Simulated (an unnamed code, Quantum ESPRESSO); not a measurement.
System: LaS (Fm-3m), space group Fm-3m.

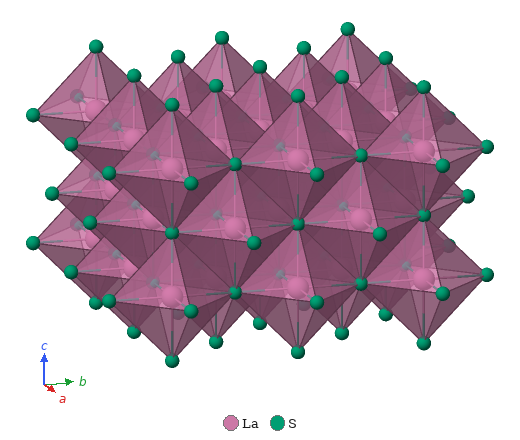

The structure (lanthanum pink, sulfur teal). 2×2×1 conventional cells are drawn. Some periodic images of atoms are drawn too.

The structure is cubic, space group Fm-3m (No. 225). Conventional cell: a = 5.806 Å, b = 5.806 Å, c = 5.806 Å, α = 90.00°, β = 90.00°, γ = 90.00°. Nearest to La lie 6 S at 2.90 Å. Nearest to S lie 6 La at 2.90 Å. Farther neighbours and most contacts between anions are not listed.

```
La S
1.0
     0.00000    2.90283    2.90283
     2.90283    0.00000    2.90283
     2.90283    2.90283    0.00000
La S
1 1
Direct
  0.00000 0.00000 0.00000
  0.50000 0.50000 0.50000
```

Level of theory: DFT PBEsol, scalar-relativistic, plane waves, PAW, in the unnamed code. Settings: cutoff 420 eV, 6×6×6 k-mesh, cold occupations, smearing width 0.2 eV, 8×8×8 scattering mesh, electron occupations off, 2×2×2 q-mesh. This run has no spin polarisation although its electron count is odd.

Phonon-limited, linearised Boltzmann equation on a 8x8x8 mesh.

**Question.** Give the resistivity against temperature at this level of theory.

Above the Debye range the phonon population grows as T, and so does the scattering: the resistivity is close to linear in T. The resistivity, along x is 15.4 μΩ cm at 300 K, going as T^1.0 above 200 K.

The resistivity, along x by temperature:

| temperature (K) | resistivity, along x (μΩ cm) |
| --- | --- |
| 20 | 0.0161 |
| 50 | 0.884 |
| 77 | 2.47 |
| 100 | 3.94 |
| 150 | 7.08 |
| 200 | 9.99 |
| 300 | 15.4 |
| 400 | 20.5 |
| 600 | 30.4 |
| 800 | 40.0 |

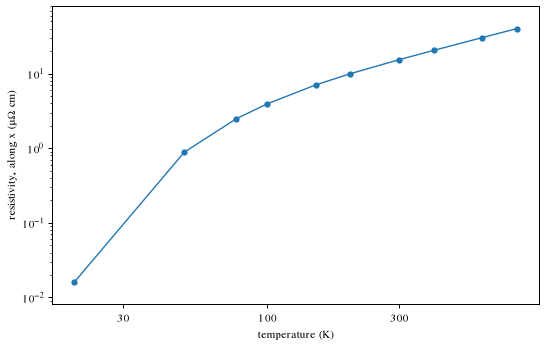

Resistivity, along x, plotted against temperature.

Cost of the run (unnamed code, DFPT phonons and electron-phonon coupling, PBEsol, LaS, 2 atoms, k-mesh 6×6×6, cutoff 420 eV, q-mesh 2×2×2, dense mesh 8×8×8): 15 s of wall time on 4 threads of Arm Neoverse V2, shared host.

[Logs are printed without paths, hosts, clocks, repeated set-up lines and the standing remarks that a program may print on its own settings, such as how far it seeks lower states.]

[Hosts, paths, dates, database ids (printed as entryN), source tags and the programs' standing remarks are cut or masked in the printed files.]

[This study's Quantum ESPRESSO runs used version 7.5.]
